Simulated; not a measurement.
**Single-point calculation of C**

C (2 atoms in the cell), computed with DFT PBEsol, scalar-relativistic, plane waves, PAW, spin-polarised.

The structure derives from a Materials Project entry. Figures and captions count atoms from 1; the log counts them from 0 in places.

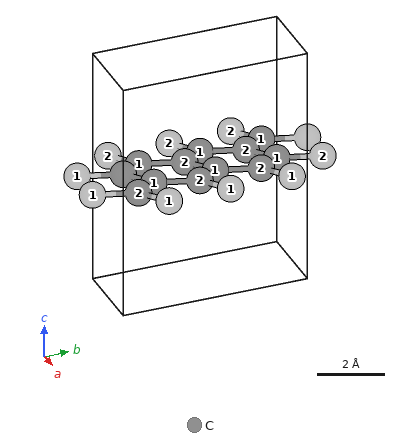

Figure 1. The input geometry (ball-and-stick view of the 2 × 3 repeat of the cell, with the vacuum cut short, seen slightly off an axis; neighbours outside the cell are drawn fainter; atoms are numbered from 1 in the order of the input). An atom can appear more than once, as a periodic image. Near neighbours in the periodic cell (some may lie outside the picture): C has 3 C at 1.42 Å.

Input:
```yaml
crystal:
  lattice:
    - [2.4561701622, 0.0, 0.0]
    - [-1.2280850811, 2.1271057565, 0.0]
    - [0.0, 0.0, 8.52380336]
  atoms:
    - { symbol: C, position: [0.33333333, 0.66666667, 0.0], spin: 1.0 }
    - { symbol: C, position: [0.66666667, 0.33333333, 0.0], spin: 1.0 }
basis:
  ecutwfc: 420
kpoints:
  mp_grid: { grid: [12, 12, 2] }
hamiltonian:
  xc: pbesol
scf:
  occupations: { method: gaussian, width: 0.1 }
  lower_state_search: "off"
output:
  forces: true
  stress: true
  eigenvalues: true
  populations: true
magnetization:
  spin_polarized: true
```

Launched with:
```bash
dft run input.yaml --threads 2 --pin off --max-ram 5120MiB --backend cpu --events-out ev --progress --plain --runs-dir out
```

Log:
```
Engine: dft, x86_64-unknown-linux-gnu
Pseudopotentials: kind: paw
Pseudopotential: C, paw, valence charge 4, recommended cutoff 420 eV (normal), C.paw
Functional definition: PBEsol
  exchange = pbesol_x
  correlation = pbesol_c
Crystal: 2 atoms, lattice volume = 44.533 Å³
Basis set: ecut = 420 eV, 839 PW (Γ), exchange–correlation on 36×36×120 points (8 copies of the dense FFT grid, shifted against one another)
Bands: 9, of which v1, the nominal top of the filled ones, is band 4 counted from 1 (3 counted from 0)
Symmetry: 24 space group operations
Space group: P6/mmm (ITA 191), of the structure as read, at distance tolerance 3.5e-5 Å
Magnetic group: BNS 191.233 (UNI 1463), of the structure as read, at distance tolerance 3.5e-5 Å
k-points: 38 of 288
Non-local potential: C, projectors of the file, l = 0: 2, l = 1: 2, l = 2: 1
PAW form: soft (Blöchl's): semilocal exchange-correlation on the pseudo side does not see the compensation charge
PAW frozen core: C, regenerated for the run's functional, and the local potential with it (the file was generated under x = pbe(κ = 0.804, μ = 0.2195149727645171), c = pbe(β = 0.06672455060314922))
PAW one-centre angular grid: C, 110 points (default); XC on 64 Gauss nodes
Initial density: superposition of atomic densities (neutral atoms: chi_scale 0, normalization atom)
Starting moments: Σ|m| = 2 μB on 2 of 2 sites
Initial wavefunctions: pseudopotential atomic-orbital guess
Functional: x = pbesol(κ = 0.804, μ = 0.12345679012345678), c = pbesol(β = 0.046)
SCF iter   1: F=—  HF=-493.656935 eV  |F-HF|=—  |Δ(HF+E_count)|=         —  Δρ=7.85e-2 (↑4.59e-2 ↓7.85e-2)  dr2=2.69e0  dr2_m=1.00e0  M=0.028 μB ∫|m|=0.058 μB  β_m=0.30  ethr=3.10e-3  ⟨swp⟩=6.1  Hψ=5094  notcnv=0
preconditioner: auto → none  [insulator: Δε(μ)=1.029 eV  Ē_g=19.539 eV  σ=0.100 eV  W_gap=1.00  n_scr=4 (ndim 8)  ℏωp=15.7 eV  f_vac=0.523  D(μ)=0.00/eV (n_scr^D=0)  ε∞_Penn≈1.6]
SCF iter   2: F=—  HF=-493.290651 eV  |F-HF|=—  |Δ(HF+E_count)|=   3.66e-1  Δρ=5.13e-2 (↑3.22e-2 ↓5.13e-2)  dr2=8.72e-1  dr2_m=4.99e-1  M=0.028 μB ∫|m|=0.044 μB  β_m=0.30  ethr=3.10e-3  ⟨swp⟩=2.7  Hψ=1891  notcnv=0  defer=73
SCF iter   3: F=—  HF=-493.175351 eV  |F-HF|=—  |Δ(HF+E_count)|=   1.15e-1  Δρ=2.54e-2 (↑2.54e-2 ↓2.44e-2)  dr2=1.39e-2  dr2_m=2.43e-1  M=0.028 μB ∫|m|=0.039 μB  β_m=0.30  ethr=3.10e-3  ⟨swp⟩=3.1  Hψ=1620  notcnv=0  defer=72
SCF iter   4: F=—  HF=-493.273698 eV  |F-HF|=—  |Δ(HF+E_count)|=   9.83e-2  Δρ=1.72e-2 (↑1.72e-2 ↓1.72e-2)  dr2=1.71e-3  dr2_m=1.20e-1  M=0.028 μB ∫|m|=0.034 μB  β_m=0.30  ethr=1.74e-4  ⟨swp⟩=1.7  Hψ=1342  notcnv=0  defer=69
SCF iter   5: F=—  HF=-493.321697 eV  |F-HF|=—  |Δ(HF+E_count)|=   4.80e-2  Δρ=1.21e-2 (↑1.20e-2 ↓1.21e-2)  dr2=1.50e-5  dr2_m=5.89e-2  M=0.028 μB ∫|m|=0.032 μB  β_m=0.30  ethr=2.14e-5  ⟨swp⟩=2.7  Hψ=1023  notcnv=0  defer=71
SCF iter   6: F=—  HF=-493.344835 eV  |F-HF|=—  |Δ(HF+E_count)|=   2.31e-2  Δρ=8.48e-3 (↑8.48e-3 ↓8.47e-3)  dr2=3.48e-6  dr2_m=2.93e-2  M=0.027 μB ∫|m|=0.029 μB  β_m=0.30  ethr=1.87e-7  ⟨swp⟩=2.9  Hψ=1050  notcnv=0  defer=70
Mixer restart at iter 6: flushing history
spin-set hold released at iteration 6 (site moments contracting): the magnetisation degrees of freedom join the quasi-Newton model from the next iteration; the mixer history was flushed
SCF iter   7: F=—  HF=-493.356317 eV  |F-HF|=—  |Δ(HF+E_count)|=   1.15e-2  Δρ=6.02e-3 (↑6.02e-3 ↓6.01e-3)  dr2=1.73e-6  dr2_m=1.48e-2  M=0.025 μB ∫|m|=0.026 μB  β_m=0.65  ethr=4.35e-8  ⟨swp⟩=3.5  Hψ=1127  notcnv=0  defer=70
SCF iter   8: F=—  HF=-493.368429 eV  |F-HF|=—  |Δ(HF+E_count)|=   1.21e-2  Δρ=5.02e-4 (↑5.02e-4 ↓5.02e-4)  dr2=4.04e-9  dr2_m=1.03e-4  M=0.005 μB ∫|m|=0.006 μB  β_m=0.82  ethr=2.17e-8  ⟨swp⟩=3.8  Hψ=1437  notcnv=0  defer=70
SCF iter   9: F=—  HF=-493.368552 eV  |F-HF|=—  |Δ(HF+E_count)|=   1.23e-4  Δρ=1.70e-4 (↑1.70e-4 ↓1.70e-4)  dr2=2.37e-10  dr2_m=1.18e-5  M=0.002 μB ∫|m|=0.002 μB  β_m=0.91  ethr=5.05e-11  ⟨swp⟩=4.8  Hψ=1610  notcnv=0  defer=69
SCF iter  10: F=—  HF=-493.368571 eV  |F-HF|=—  |Δ(HF+E_count)|=   1.84e-5  Δρ=5.97e-6 (↑5.97e-6 ↓5.88e-6)  dr2=9.62e-12  dr2_m=1.43e-8  M=-0.000 μB ∫|m|=0.000 μB  β_m=0.96  ethr=2.96e-12  ⟨swp⟩=5.1  Hψ=1735  notcnv=0  defer=69
iter 11 did not close the SCF: its close was put off for a magnetic moment that had not settled (scf_convergence_deferred on its scf_iter line)
SCF iter  11: F=-493.368571 eV  HF=-493.368571 eV  |F-HF|=2.23e-10  |Δ(HF+E_count)|=   1.68e-8  Δρ=7.07e-7 (↑7.07e-7 ↓6.78e-7)  dr2=2.13e-12  dr2_m=1.95e-10  M=0.000 μB ∫|m|=0.000 μB  β_m=0.98  ethr=1.00e-12  ⟨swp⟩=6.9  Hψ=4378  notcnv=0
SCF iter  12: F=-493.368571 eV  HF=-493.368571 eV  |F-HF|=2.16e-12  |Δ(HF+E_count)|=  3.14e-10  Δρ=8.29e-8 (↑6.72e-8 ↓8.29e-8)  dr2=7.49e-13  dr2_m=2.18e-12  M=0.000 μB ∫|m|=0.000 μB  ethr=1.00e-12  ⟨swp⟩=1.0  Hψ=1908  notcnv=0
WARN: the starting moments were not kept: the SCF closed with an absolute magnetisation of 1.0e-6 μB, where they sum to 2 μB in size (2 sites). That is at most 0.1 of that sum. Measured as dr2_m measures the in/out step, that magnetisation stands 4.1e-13 eV from none, at or under the dr2_threshold of 1.0e-7 eV: it is no larger than a step whose dr2_m would equal this threshold. The system may hold no moment; this SCF shows only that its start led to no more than that. To try another start: raise the starting moments (crystal.atoms[].spin, magnetization.per_species, magnetization.initial_magnetization, or on a non-collinear deck that types none of these the spinor_matrix: blocks that start its atoms; where the total moment is fixed, keep their sum and leave initial_magnetization as it is; typed ones take the place of any that the run laid by itself, positive ones on a crystal's lanthanoids without a Hubbard term where scf.initial_density.shell_occupations: [] is typed) or, if the notice of its spin-set hold's release reads "site moments contracting" or "site moments show no strong build", lengthen the hold (scf.mixing.spin_hold: { on: { confirm: 4 } }). Each may lead to a state that holds a moment. A second SCF, from the converged charge density, with the starting moments and any scf.initial_density.shell_occupations laid on it anew, would have followed, and was not run: the deck does not ask for one (magnetization.retry_lost_moments is false, the default). To let it run, set magnetization.retry_lost_moments: true and run the deck again, where that key's refused combinations let it; where memory then withholds it, that run's warning says so.
SCF 1 converged in 12 iterations: F = -493.368571 eV  dr2 = 7.49e-13
  greatest PAW one-centre occupation: 0.673 electrons in one spin orbital (limit 2), on the C atom at site 1 (counted from 0), in its partial waves of l = 0
```

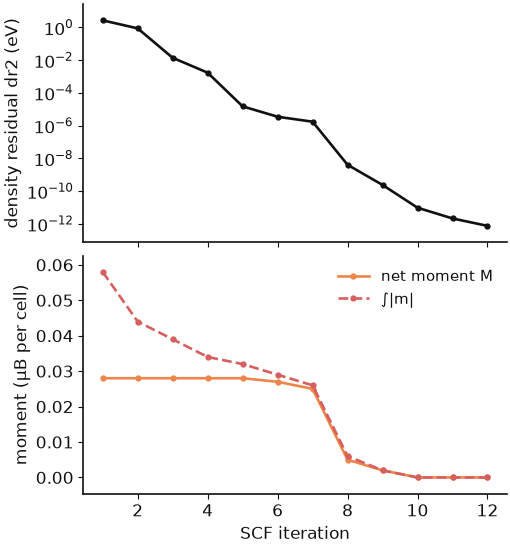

Figure 2. Convergence of the self-consistent field: density residual dr2 and magnetic moment against the SCF iteration. The residual falls at every step. The net moment stays at 0.0 μB per cell, and ∫|m| falls to zero.

```
SCF converged after 12 iterations
Magnetization: 0.0000 μB (4.0000 up, 4.0000 down)
Absolute magnetization: 0.0000 μB (∫|ρ↑−ρ↓|, with the PAW one-centre terms)
Spin contamination: 0.0000 ħ² per cell (⟨S²⟩ above its minimum at these occupations)
Per-site moments (μB) at R_I (Å): [(1.7087071013514226e-7, 0.5849540830351), (1.708707101552436e-7, 0.5849540830351)]
Free energy (F): -493.368571 eV
Harris-Foulkes:  -493.368571 eV  (|F-HF|=2.16e-12)
Internal energy: -493.367004 eV  (E = F + TS)
E sigma→0 (E₀):  -493.367787 eV
Entropy (-TS):   -0.001567 eV (-0.784 meV/atom)
Fermi energy:    0.165656 eV
--- Per-component energies (eV) ---
  E_band       = -72.055761
  E_kinetic    = 181.848929
  E_local      = -1206.093722  (includes V_loc(G=0)·N_el)
  E_nonlocal   = 54.886245
  E_hartree    = 514.762827
  E_xc         = -95.190940
  E_vxc        = -118.288700  (∫ρ·V_xc dr)
  E_paw        = -190.986815  (= ΣΔE_a)
  E_vpaw       = -13.934156  (= ΣTr[D̂ρ^β])
  E_aug_tail   = 0.000016  (compensation charges beyond the density's cutoff)
  E_ewald      = 247.364256
  E_core_change = 0.042201  (= ΣΔE_core)
  E_smearing   = -0.001567  (= −TS)
  E_closure    = -0.000000  (closes the sum)
  Σ components = -493.368571   (vs F -493.368571, Δ=0.00e0)
--- Forces (eV/Å), atoms counted from 1 ---
  atom   1  C     -0.00000000    -0.00000000     0.00000000
  atom   2  C     -0.00000000     0.00000000     0.00000000
  max |Σ_I F_I| component: 2.22e-16 eV/Å
--- Stress (GPa, compression-positive) ---
        0.564509       0.000000       0.000000
        0.000000       0.564509       0.000000
        0.000000       0.000000       0.000868
  P = ⅓ Tr σ = 0.3766 GPa (3.766 kbar)
--- Band table (eV; the first three rows and the last of 76) ---
  k-point 0 ↑: bands = ["-19.4132", "-7.5652", "-2.8374", "-2.8374", "3.2663", "5.6363", "7.1845", "8.5393", "8.5393"]
  k-point 1 ↑: bands = ["-19.4132", "-7.5654", "-2.8378", "-2.8378", "3.9939", "4.0700", "8.5394", "8.5394", "9.2473"]
  k-point 2 ↑: bands = ["-19.2481", "-7.3667", "-3.4914", "-3.1832", "3.4911", "5.8561", "7.3957", "8.6137", "9.2437"]
  k-point 37 ↓: bands = ["-12.4076", "-12.4076", "-10.5312", "0.1656", "0.1656", "10.6732", "13.2548", "13.2548", "13.8605"]
--- Löwdin populations: 2 sites ---
  site symbol       q [e]    m [muB]
     0      C      3.9583     0.0000
     1      C      3.9583     0.0000
  spilling = 0.010429 (of n_electrons = 8.000000)
```

File populations.tsv:
```
# site	symbol	l	j	q_up	q_dn
# orbitals = lowdin
# n_electrons = 8.000000
# spilling = 0.010429
0	C	0_2S	-	0.450847	0.450847
0	C	1_2P	-	1.528296	1.528296
1	C	0_2S	-	0.450847	0.450847
1	C	1_2P	-	1.528296	1.528296
```

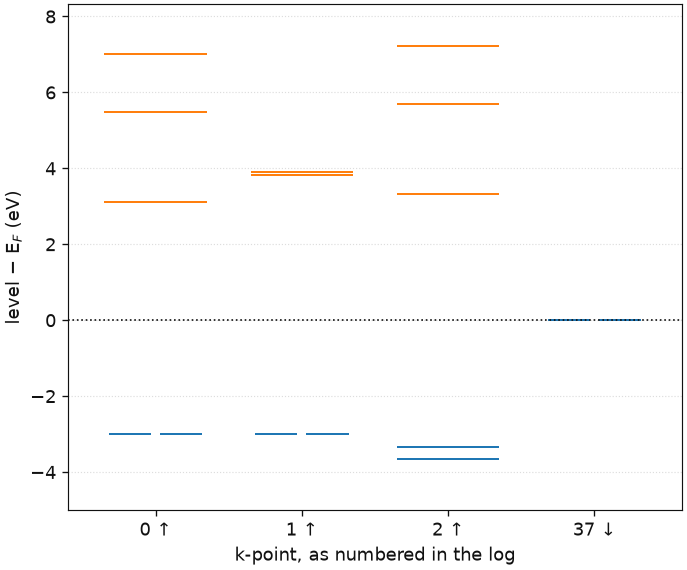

Figure 3. Kohn–Sham levels near the Fermi level (dotted) at the few k-points that the log prints; levels within 0.02 eV of each other stand side by side. The system is metallic on the full mesh.

Results in brief:

```csv
quantity,value
outcome,converged
space group (tolerance 0.01 Å),P6/mmm (191)
electrons treated,8
free energy,−493.3686 eV
Fermi energy,0.166 eV
gap on the k-point mesh,none (metallic)
net moment of the cell,0.00 μB
integrated absolute moment,0.00 μB
pressure,0.38 GPa
largest force (length of the vector),under 0.001 eV/Å
hardware,"2 threads of AMD EPYC (Zen 3), 32 GiB of memory available, shared host"
wall time,1.3 s (CPU time 2.3 s)
peak memory,0.34 GiB
```

The program warns: some starting moments were not kept.
